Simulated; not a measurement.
# Ag on the Li site in LiF: how the atoms around it move

Ag on the Li site in LiF, a crystal with space group Fm3̄m: charge state +1, in a supercell of 54 atoms whose total spin moment was set to 1 μB. The atoms were relaxed with PBEsol.

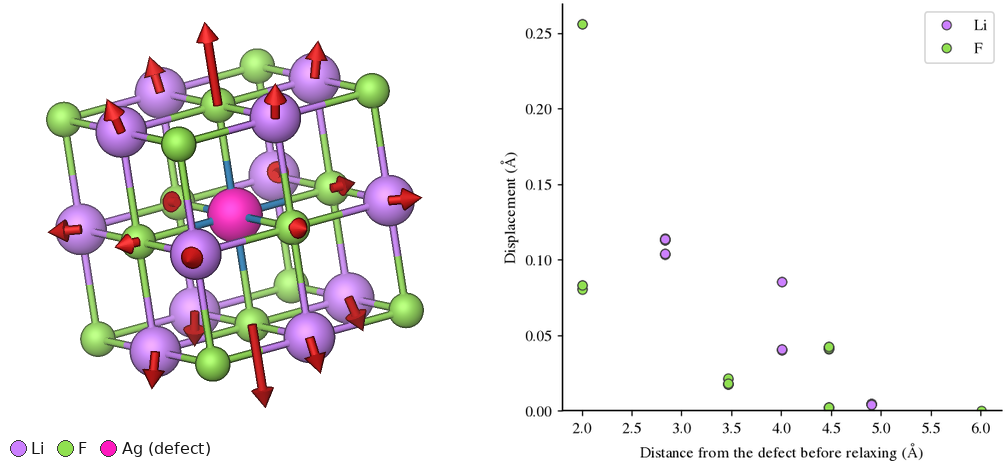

Left: the surroundings of the defect before relaxing, with arrows 6 times as long as the displacements. Right: how far each other atom moves.

The nearest neighbours of the Ag atom are six F. Their distance from it grows from 2.00 to 2.14 Å on average. They don't all do so alike: afterwards they lie between 2.08 and 2.26 Å away. The largest displacement of another atom is 0.26 Å; beyond 4.2 Å, half the shortest distance between a defect and its periodic image, no atom moves by more than 0.05 Å.

The run (relaxation of atoms, PBEsol, spin-polarised, Li26AgF27, 54 atoms, charge +1, k-mesh 1×1×1, cutoff 420 eV) took 89 s on 4 threads of Arm Neoverse V1, shared host.
